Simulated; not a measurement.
# Bands, cutoff and cost in G0W0 for CuCl (Nantokite)

How do accuracy and time trade against each other in G0W0 on CuCl (Nantokite)?

Calculated with an electronic-structure code; G0W0 on PBE, plane waves, PAW; PAW set soft_1.

The database entry behind the starting cell differs from later determinations by our own check (0.1 to 0.3 % short, probably kX units), so it need not match the best structure at ambient conditions.

In doubt: one-shot GW on d or f shells is unsure, so the values of those runs are not to be relied on.

## (1) Starting point

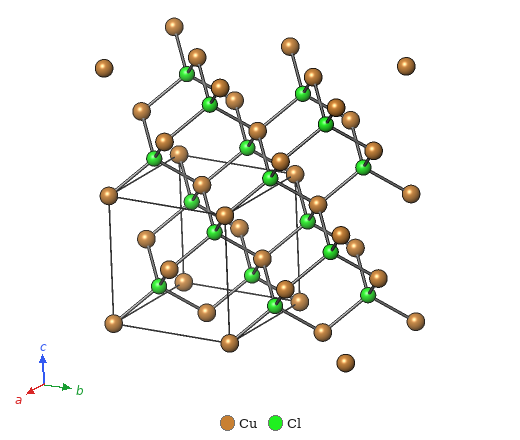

Start, viewed slightly off an axis; copper orange, chlorine green. 1×2×2 cells are drawn. This picture shows the conventional cell, with its axes. Bonds to atoms that aren't drawn are left out. Some periodic images of atoms are drawn too.

The cell and positions come from the Crystallography Open Database and are kept as given unless a step says otherwise.

## (2) 41 empty bands, screening to 60 eV

G0W0 replaces the xc potential by the self-energy, built once from these orbitals. Only a window of levels is corrected, while the sums run over the empty bands that the input names. This step takes PAW set soft_1 files.

Contents of input.yaml:

```yaml
crystal:
  lattice:
    - [0.0, 2.70285, 2.70285]
    - [2.70285, 0.0, 2.70285]
    - [2.70285, 2.70285, 0.0]
  atoms:
    - { symbol: Cu, position: [0.0, 0.0, 0.0] }
    - { symbol: Cl, position: [0.25, 0.25, 0.25] }
kpoints:
  mp_grid: { grid: [6, 6, 6] }
hamiltonian:
  xc: pbe
  pseudopotentials: { kind: paw, paw: { folder: soft_1 } }
scf:
  occupations: { method: fixed }
gw:
  n_empty_bands: 41
  ecut_chi: 60
  qp_bands: [v2, c2]
  qp_kpoints: band_edges
  screening: { model: contour_deformation }
```

Started as:

```sh
$ dft run input.yaml --threads 3 --pin off --max-ram 92160MiB --backend cuda --events-out ev --progress --plain --runs-dir out --devices 1 --max-vram 13GiB
```

Numbers of over 12 decimals in the logs are rounded to 6 here.

The log of the run:

```text
GPUs: using 1 of 1 available (devices: 1).
Engine: dft, x86_64-unknown-linux-gnu
Pseudopotentials: kind: paw
Pseudopotential: Cu, paw, valence charge 19, recommended cutoff 420 eV (normal), soft_1/Cu.paw
Pseudopotential: Cl, paw, valence charge 7, recommended cutoff 420 eV (normal), soft_1/Cl.paw
Functional definition: PBE
  parameter kappa = 0.804
  parameter beta = 0.066725
  exchange = pbe_x(kappa = kappa, mu = beta*pi^2/3)
  correlation = pbe_c(beta = beta)
device memory: the entry about to start is reckoned to put 0.5 GiB on a device that reports 54.9 GiB free (of which the cap on the GPU budget leaves the run 13.0 GiB)
GPU FFT provider: cuFFT
GPU libraries: cuBLAS 13.8.2, cuFFT 12.4.0, cuSOLVER 12.3.4
Crystal: 2 atoms, lattice volume = 39.491 Å³
Basis set: ecut = 420 eV, 749 PW (Γ)
Bands: 17, of which v1, the nominal top of the filled ones, is band 13 counted from 1 (12 counted from 0)
Symmetry: 24 space group operations
Space group: F-43m (ITA 216), of the structure as read, at distance tolerance 3.4e-5 Å
k-points: 16 of 216 (time reversal used)
Non-local potential: Cu, projectors of the file, l = 0: 3, l = 1: 2, l = 2: 3, l = 3: 1
Non-local potential: Cl, projectors of the file, l = 0: 2, l = 1: 2, l = 2: 1
PAW form: soft (Blöchl's): semilocal exchange-correlation on the pseudo side does not see the compensation charge
PAW one-centre angular grid: Cu, 590 points (default); XC on 64 Gauss nodes
PAW one-centre angular grid: Cl, 110 points (default); XC on 64 Gauss nodes
Initial density: superposition of atomic densities (chi_scale 0.1, normalization cell, long waves kept (reshape's long-wave potential 0.00 eV rms))
Initial wavefunctions: pseudopotential atomic-orbital guess
GPU buffer pool allocated for 19683 grid points (all kernels)
GPU transforms: local potential and band sums: pruned to the plane-wave sphere, on 25×25×25
Functional: x = pbe(κ = 0.804, μ = 0.219515), c = pbe(β = 0.066725)
SCF iter   1: F=—  HF=-7706.286387 eV  |F-HF|=—  |Δ(HF+E_count)|=         —  Δρ=1.01e-1  dr2=3.36e0  ethr=3.10e-3  ⟨swp⟩=4.9  Hψ=1210  notcnv=0  defer=28
preconditioner: auto → none  [insulator: Δε(μ)=1.816 eV  Ē_g=11.499 eV  n_scr=14 (ndim 8)  ℏωp=25.1 eV  f_vac=0.098  ε∞_Penn≈5.8]
SCF iter   2: F=—  HF=-7706.579130 eV  |F-HF|=—  |Δ(HF+E_count)|=   2.93e-1  Δρ=1.71e-1  dr2=6.80e0  ethr=3.10e-3  ⟨swp⟩=3.8  Hψ=760  notcnv=0  defer=23  recentre
SCF iter   3: F=—  HF=-7705.473711 eV  |F-HF|=—  |Δ(HF+E_count)|=    1.11e0  Δρ=2.80e-2  dr2=2.79e-1  ethr=3.10e-3  ⟨swp⟩=2.9  Hψ=682  notcnv=0  defer=29
SCF iter   4: F=—  HF=-7705.422868 eV  |F-HF|=—  |Δ(HF+E_count)|=   5.08e-2  Δρ=1.08e-2  dr2=1.45e-2  ethr=1.07e-3  ⟨swp⟩=2.4  Hψ=508  notcnv=0  defer=28
SCF iter   5: F=—  HF=-7705.436928 eV  |F-HF|=—  |Δ(HF+E_count)|=   1.41e-2  Δρ=8.52e-3  dr2=1.40e-2  ethr=5.59e-5  ⟨swp⟩=2.0  Hψ=518  notcnv=0  defer=30
SCF iter   6: F=—  HF=-7705.437431 eV  |F-HF|=—  |Δ(HF+E_count)|=   5.03e-4  Δρ=1.84e-3  dr2=6.67e-4  ethr=5.39e-5  ⟨swp⟩=2.0  Hψ=377  notcnv=0  defer=30
SCF iter   7: F=—  HF=-7705.437389 eV  |F-HF|=—  |Δ(HF+E_count)|=   4.22e-5  Δρ=2.22e-4  dr2=1.00e-5  ethr=2.56e-6  ⟨swp⟩=2.5  Hψ=350  notcnv=0  defer=10
SCF iter   8: F=—  HF=-7705.437389 eV  |F-HF|=—  |Δ(HF+E_count)|=   1.72e-8  Δρ=2.67e-5  dr2=1.92e-7  ethr=3.85e-8  ⟨swp⟩=2.5  Hψ=435  notcnv=0
SCF iter   9: F=-7705.437389 eV  HF=-7705.437389 eV  |F-HF|=1.09e-8  |Δ(HF+E_count)|=   1.71e-8  Δρ=4.96e-6  dr2=7.57e-9  ethr=3.85e-10  ⟨swp⟩=4.9  Hψ=1091  notcnv=0
SCF 1 converged in 9 iterations: F = -7705.437389 eV  dr2 = 7.57e-9
  greatest PAW one-centre occupation: 1.000 electrons in one spin orbital (limit 2), on the Cu atom at site 0 (counted from 0), in its partial waves of l = 0
device memory: the entry about to start is reckoned to put 0.5 GiB on a device that reports 54.8 GiB free (of which the cap on the GPU budget leaves the run 13.0 GiB)
NSCF: frozen V_eff on 16 k-points, pencils in batches of 32, up to order 68
the band table was solved once the SCF had ended and its energy, with any forces and stress, was formed, with the checks that follow a solve (1512 applications of the Hamiltonian). They found nothing against the state; the energy, forces and stress were not computed again (output.eigenvalues in the input reference)
device memory: the entry about to start is reckoned to put 1.2 GiB on a device that reports 54.2 GiB free (of which the cap on the GPU budget leaves the run 13.0 GiB)
NSCF: frozen V_eff on 16 k-points
G₀W₀ screening: q 1/16
[... further progress lines ...]
device memory: the entry about to start is reckoned to put 0.3 GiB on a device that reports 51.0 GiB free (of which the cap on the GPU budget leaves the run 13.0 GiB)
NSCF: frozen V_eff on 1 k-points
device memory: the entry about to start is reckoned to put 0.3 GiB on a device that reports 51.2 GiB free (of which the cap on the GPU budget leaves the run 13.0 GiB)
NSCF: frozen V_eff on 1 k-points
SCF converged after 9 iterations
Free energy (F): -7705.437389 eV
Harris-Foulkes:  -7705.437389 eV  (|F-HF|=1.09e-8)
Internal energy: -7705.437389 eV  (E = F + TS)
E sigma→0 (E₀):  -7705.437389 eV
Fermi energy:    7.295046 eV
--- Per-component energies (eV) ---
  E_band       = -520.945582
  E_kinetic    = 412.647687
  E_local      = -6313.218874  (includes V_loc(G=0)·N_el)
  E_nonlocal   = 938.300695
  E_hartree    = 2703.732632
  E_xc         = -173.911651
  E_vxc        = -202.236007  (∫ρ·V_xc dr)
  E_paw        = -2485.189172  (= ΣΔE_a)
  E_vpaw       = -763.896529  (= ΣTr[D̂ρ^β])
  E_aug_tail   = 0.001132  (compensation charges beyond the density's cutoff)
  E_ewald      = -2787.799838
  E_smearing   = -0.000000  (= −TS)
  E_closure    = 0.000000  (closes the sum)
  Σ components = -7705.437389   (vs F -7705.437389, Δ=0.00e0)
--- Band table (eV; the first three rows and the last of 16) ---
  k-point 0: bands = [... 9 lower, 5.7986, 7.2950, 7.2950, 7.2950, 7.8358, 13.9409, 13.9409, 13.9409]
  k-point 1: bands = [... 9 lower, 5.7864, 6.7648, 7.1694, 7.1694, 8.8397, 13.4527, 14.2585, 14.2585]
  k-point 2: bands = [... 9 lower, 5.8152, 6.1804, 6.8952, 6.8952, 9.9437, 13.5006, 14.4698, 14.4698]
  k-point 15: bands = [... 9 lower, 5.7381, 5.9736, 6.1767, 6.4506, 11.7445, 12.2680, 15.3437, 15.5831]
--- G₀W₀: contour deformation, 8 samples at zero and on the imaginary axis and 3 off it, 216 q-points, 41 empty bands' worth ---
  eigenvalues of the whole cell's RPA ε∞ on this k-mesh (on a slab, of 1 + 4πα/V) = 7.1921, 7.1921, 7.1921; static W/v taken at q = 0 is 0.139041
  bands read: the sum over 54 bands ends inside a degenerate multiplet in 4 slots, whose members it reads at an even weight; the widest, k=3: bands 54 to 55 (counted from 1) at 1/2 each
  gw.qp_kpoints: band_edges: 10 of 16 stored k-points solved, in 1 pass; an edge of the gap read off the rows below is read off those points alone
    valence top: of the k-points left out ik 13 came nearest to being solved in a further pass, in band 13 (counted from 1, as in the quasiparticle table): it holds the edge there only if its correction is more favourable than any solved in that band by at least 0.618 eV; those differ by 0.094 eV
    conduction bottom: of the k-points left out ik 6 came nearest to being solved in a further pass, in band 14 (counted from 1, as in the quasiparticle table): it holds the edge there only if its correction is more favourable than any solved in that band by at least 2.967 eV; those differ by 0.730 eV
  `?` marks the rows in doubt; gw_qp.tsv's column doubts and the gw_qp event give each row's grounds
    ik  band        ε_KS         Σx   Σc(E_QP)       V_xc       Z   E_QP_lin       E_QP  E_QP is
     0    12      7.2950   -42.0073     6.7265   -34.2140  0.6527     6.3966     6.2283  root ?
     0    13      7.2950   -42.0073     6.7265   -34.2140  0.6527     6.3966     6.2283  root ?
     0    14      7.8358    -7.4534    -3.8930   -11.7596  0.7357     8.3119     8.2490  root ?
     0    15     13.9409    -6.5065    -4.2880   -11.7900  0.7123    14.7399    14.9362  root ?
     1    12      7.1694   -42.1943     6.8694   -34.2404  0.6498     6.2489     6.0849  root ?
     1    13      7.1694   -42.1943     6.8694   -34.2404  0.6498     6.2489     6.0849  root ?
     1    14      8.8397    -8.8275    -3.7836   -13.0551  0.7267     9.3694     9.2838  root ?
     1    15     13.4527    -6.7728    -4.2037   -11.9120  0.7116    14.1891    14.3881  root ?
     2    12      6.8952   -42.2440     7.1060   -34.0259  0.6438     5.9399     5.7830  root ?
     2    13      6.8952   -42.2440     7.1060   -34.0259  0.6438     5.9399     5.7830  root ?
     2    14      9.9437    -7.7882    -3.9726   -12.6399  0.7247    10.6197    10.8228  root ?
     2    15     13.5006    -7.6557    -4.2459   -12.7068  0.7009    14.1207    14.3057  root ?
     3    12      6.7291   -41.9343     7.1815   -33.6326  0.6409     5.7606     5.6089  root ?
     3    13      6.7291   -41.9343     7.1815   -33.6326  0.6409     5.7606     5.6089  root ?
     3    14     10.1785    -7.8867    -3.9422   -12.7331  0.7262    10.8788    11.0827  root ?
     3    15     14.1030    -8.1202    -4.6686   -13.2279  0.6887    14.6168    14.5421  root ?
     4    12      6.9769   -42.3342     7.0513   -34.1829  0.6447     6.0354     5.8769  root ?
     4    13      6.9769   -42.3342     7.0513   -34.1829  0.6447     6.0354     5.8769  root ?
     4    14      9.1903    -9.3505    -3.7240   -13.5203  0.7249     9.7245     9.6361  root ?
     4    15     12.9198    -6.5882    -4.1570   -11.7068  0.7178    13.6792    13.8814  root ?
     5    12      6.7033   -42.6721     7.3482   -34.1973  0.6375     5.7279     5.5768  root ?
     5    13      6.8176   -42.9292     7.2695   -34.5381  0.6401     5.8492     5.6962  root ?
     5    14     10.3479    -8.6528    -3.8937   -13.4035  0.7177    11.0038    11.2050  root ?
     5    15     12.6419    -7.8244    -4.0257   -12.7824  0.7142    13.3708    13.5742  root ?
[...]
8    15     13.1876    -7.7163    -4.0656   -12.6960  0.7130    13.9008    14.1016  root ?
     9    12      6.4298   -43.5054     7.7516   -34.6055  0.6281     5.4234     5.2815  root ?
     9    13      6.4298   -43.5054     7.7516   -34.6055  0.6281     5.4234     5.2815  root ?
     9    14     10.6775    -8.8692    -3.7578   -13.0213  0.7203    11.1239    11.0719  root ?
     9    15     11.8519    -9.3425    -3.9570   -14.3501  0.7130    12.6993    12.9025  root ?
    12    12      6.1874   -44.2505     8.1233   -34.9663  0.6196     5.1564     5.0265  root ?
    12    13      6.1874   -44.2505     8.1233   -34.9663  0.6196     5.1564     5.0265  root ?
    12    14     10.7171   -10.8876    -3.1027   -14.2602  0.7242    11.0027    10.9869  root
    12    15     11.7349   -10.9217    -3.7858   -15.7500  0.7104    12.5798    12.7775  root ?
```

Wall time 10 s (1 × NVIDIA H100 80GB HBM3 (shared by 6 runs) with 3 threads of AMD EPYC 7R13 (Zen 3), shared host); peak memory 0.98 GiB; 9.2 s of CPU time.

Numbers from this step:

- bands summed: 54
- RPA ε∞ on this mesh (eigenvalues): 7.192, 7.192, 7.192
- plane waves in the screening matrix: 51
- q-points in the mesh: 216
- G0W0 gap on the mesh: 2.021 eV
- k of the valence top: 0, 0, 0
- k of the conduction bottom: 0, 0, 0
- starting gap on the mesh: 0.5408 eV
- Z at the valence top: 0.6527
- Z at the conduction bottom: 0.7357
- least direct G0W0 gap on the computed points: 2.021 eV

The gap on the mesh goes from 0.54 eV to 2.02 eV, a correction of +1.48 eV. The program marks an edge row as in doubt. Between the two edge states, bare exchange in place of the xc potential would open the gap by 12.10 eV, and correlation takes back 10.62 eV.

## (3) 117 empty bands, screening to 120 eV

Bands and screening cutoff are moved together, since each hides the error of the other.

input.yaml, as its differences from that of step 2:

```diff
@@ -16,4 +16,4 @@
 gw:
-  n_empty_bands: 41
-  ecut_chi: 60
+  n_empty_bands: 117
+  ecut_chi: 120
   qp_bands: [v2, c2]
```

The log of the run:

```text
GPUs: using 1 of 1 available (devices: 1).
[...]
GPU FFT provider: cuFFT
GPU libraries: cuBLAS 13.8.2, cuFFT 12.4.0, cuSOLVER 12.3.4
Crystal: 2 atoms, lattice volume = 39.491 Å³
Basis set: ecut = 420 eV, 749 PW (Γ)
Bands: 17, of which v1, the nominal top of the filled ones, is band 13 counted from 1 (12 counted from 0)
Symmetry: 24 space group operations
[...]
k-points: 16 of 216 (time reversal used)
[...]
GPU buffer pool allocated for 19683 grid points (all kernels)
[...]
SCF iter   1: F=—  HF=-7706.286387 eV  |F-HF|=—  |Δ(HF+E_count)|=         —  Δρ=1.01e-1  dr2=3.36e0  ethr=3.10e-3  ⟨swp⟩=4.9  Hψ=1210  notcnv=0  defer=28
[...]
SCF iter   9: F=-7705.437389 eV  HF=-7705.437389 eV  |F-HF|=1.09e-8  |Δ(HF+E_count)|=   1.71e-8  Δρ=4.96e-6  dr2=7.57e-9  ethr=3.85e-10  ⟨swp⟩=4.9  Hψ=1091  notcnv=0
SCF 1 converged in 9 iterations: F = -7705.437389 eV  dr2 = 7.57e-9
[...]
NSCF: frozen V_eff on 16 k-points, pencils in batches of 32, up to order 68
[...]
NSCF: frozen V_eff on 16 k-points
G₀W₀ screening: q 1/16
[... further progress lines ...]
[...]
SCF converged after 9 iterations
Free energy (F): -7705.437389 eV
[...]
Internal energy: -7705.437389 eV  (E = F + TS)
E sigma→0 (E₀):  -7705.437389 eV
Fermi energy:    7.295046 eV
[...]
--- Band table (eV; the first three rows and the last of 16) ---
  k-point 0: bands = [... 9 lower, 5.7986, 7.2950, 7.2950, 7.2950, 7.8358, 13.9409, 13.9409, 13.9409]
  k-point 1: bands = [... 9 lower, 5.7864, 6.7648, 7.1694, 7.1694, 8.8397, 13.4527, 14.2585, 14.2585]
  k-point 2: bands = [... 9 lower, 5.8152, 6.1804, 6.8952, 6.8952, 9.9437, 13.5006, 14.4698, 14.4698]
  k-point 15: bands = [... 9 lower, 5.7381, 5.9736, 6.1767, 6.4506, 11.7445, 12.2680, 15.3437, 15.5831]
[...]
0    12      7.2950   -42.0073     6.9539   -34.2140  0.6478     6.6175     6.4557  root ?
     0    13      7.2950   -42.0073     6.9539   -34.2140  0.6478     6.6175     6.4557  root ?
     0    14      7.8358    -7.4534    -4.0289   -11.7596  0.7341     8.1301     8.1132  root
     0    15     13.9409    -6.5065    -4.8375   -11.7900  0.7112    14.4776    14.3868  root ?
     1    12      7.1694   -42.1943     7.1008   -34.2404  0.6450     6.4778     6.3164  root ?
     1    13      7.1694   -42.1943     7.1008   -34.2404  0.6450     6.4778     6.3164  root ?
     1    14      8.8397    -8.8275    -3.9240   -13.0551  0.7248     9.1651     9.1433  root
     1    15     13.4527    -6.7728    -4.7168   -11.9120  0.7107    13.9430    13.8750  root ?
     2    12      6.8952   -42.2440     7.3414   -34.0259  0.6393     6.1774     6.0185  root ?
     2    13      6.8952   -42.2440     7.3414   -34.0259  0.6393     6.1774     6.0185  root ?
[...]
2    15     13.5006    -7.6557    -4.6928   -12.7068  0.6996    13.8949    13.8589  root
[...]
3    15     14.1030    -8.1202    -4.8151   -13.2279  0.6861    14.4121    14.3955  root
[...]
4    14      9.1903    -9.3505    -3.8669   -13.5203  0.7229     9.5150     9.4931  root
[...]
7    15     13.3127    -8.5329    -4.2264   -13.0704  0.7053    13.6461    13.6239  root
[...]
9    14     10.6775    -8.8692    -3.8726   -13.0213  0.7195    10.9744    10.9570  root
     9    15     11.8519    -9.3425    -4.2050   -14.3501  0.7122    12.4734    12.6545  root ?
    12    12      6.1874   -44.2505     8.4021   -34.9663  0.6155     5.4483     5.3053  root ?
    12    13      6.1874   -44.2505     8.4021   -34.9663  0.6155     5.4483     5.3053  root ?
    12    14     10.7171   -10.8876    -3.1496   -14.2602  0.7232    10.9495    10.9400  root
    12    15     11.7349   -10.9217    -4.0065   -15.7500  0.7090    12.3752    12.5568  root ?
```

Wall time 20 s (1 × NVIDIA H100 80GB HBM3 (shared by 6 runs) with 3 threads); peak memory 1.1 GiB; 19 s of CPU time.

Numbers from this step:

* bands summed: 130
* RPA ε∞ on this mesh (eigenvalues): 7.183, 7.183, 7.183
* plane waves in the screening matrix: 113
* q-points in the mesh: 216
* G0W0 gap on the mesh: 1.657 eV
* k of the valence top: 0, 0, 0
* k of the conduction bottom: 0, 0, 0
* starting gap on the mesh: 0.5408 eV
* Z at the valence top: 0.6478
* Z at the conduction bottom: 0.7341
* least direct G0W0 gap on the computed points: 1.657 eV

Against the run with 6×6×6 mesh, 41 empty bands, screening to 60 eV, PAW set soft_1 files, the gap moves by −0.36 eV.

## (4) 253 empty bands, screening to 200 eV

input.yaml, as its differences from that of step 3:

```diff
@@ -16,4 +16,4 @@
 gw:
-  n_empty_bands: 117
-  ecut_chi: 120
+  n_empty_bands: 253
+  ecut_chi: 200.0
   qp_bands: [v2, c2]
```

The log of the run:

```text
GPUs: using 1 of 1 available (devices: 1).
[...]
GPU FFT provider: cuFFT
GPU libraries: cuBLAS 13.8.2, cuFFT 12.4.0, cuSOLVER 12.3.4
Crystal: 2 atoms, lattice volume = 39.491 Å³
Basis set: ecut = 420 eV, 749 PW (Γ)
Bands: 17, of which v1, the nominal top of the filled ones, is band 13 counted from 1 (12 counted from 0)
Symmetry: 24 space group operations
[...]
k-points: 16 of 216 (time reversal used)
[...]
9    15     11.8519    -9.3425    -4.5642   -14.3501  0.7117    12.3813    12.2953  root ?
    12    12      6.1874   -44.2505     8.4008   -34.9663  0.6138     5.4447     5.3040  root ?
    12    13      6.1874   -44.2505     8.4008   -34.9663  0.6138     5.4447     5.3040  root ?
    12    14     10.7171   -10.8876    -3.1862   -14.2602  0.7225    10.9096    10.9035  root
    12    15     11.7349   -10.9217    -4.3772   -15.7500  0.7083    12.2806    12.1861  root ?
[key lines of the parts left out:]
SCF converged after 9 iterations
Free energy (F): -7705.437389 eV
Fermi energy:    7.295046 eV
```

Elapsed: 24 s, on 1 × NVIDIA H100 80GB HBM3 (shared by 6 runs) with 3 threads; peak memory 1.3 GiB; 32 s of CPU time.

This step gave:

* bands summed: 266
* RPA ε∞ on this mesh (eigenvalues): 7.162, 7.162, 7.162
* plane waves in the screening matrix: 259
* G0W0 gap on the mesh: 1.608 eV
* k of the valence top: 0, 0, 0
* k of the conduction bottom: 0, 0, 0
* starting gap on the mesh: 0.5408 eV
* least direct G0W0 gap on the computed points: 1.608 eV

Against the run with 6×6×6 mesh, 117 empty bands, screening to 120 eV, PAW set soft_1 files, the gap moves by −0.05 eV.

(Part 1 of 2 ends here.)

[Paths, hosts, dates, memory and timing lines, banners, echoed tables and standing remarks are left out of the program output.]

[Logs are printed without paths, hosts, clocks, repeated set-up lines and the standing remarks that a program may print on its own settings, such as how far it seeks lower states.]

[Runs of the session that timed out or met a known fault of the program may be left out.]

[Cells called generated may have been cut or substituted from an entry of the Crystallography Open Database or the Materials Project.]

[Hosts, paths, dates, database ids (printed as entryN), source tags and the programs' standing remarks are cut or masked in the printed files.]
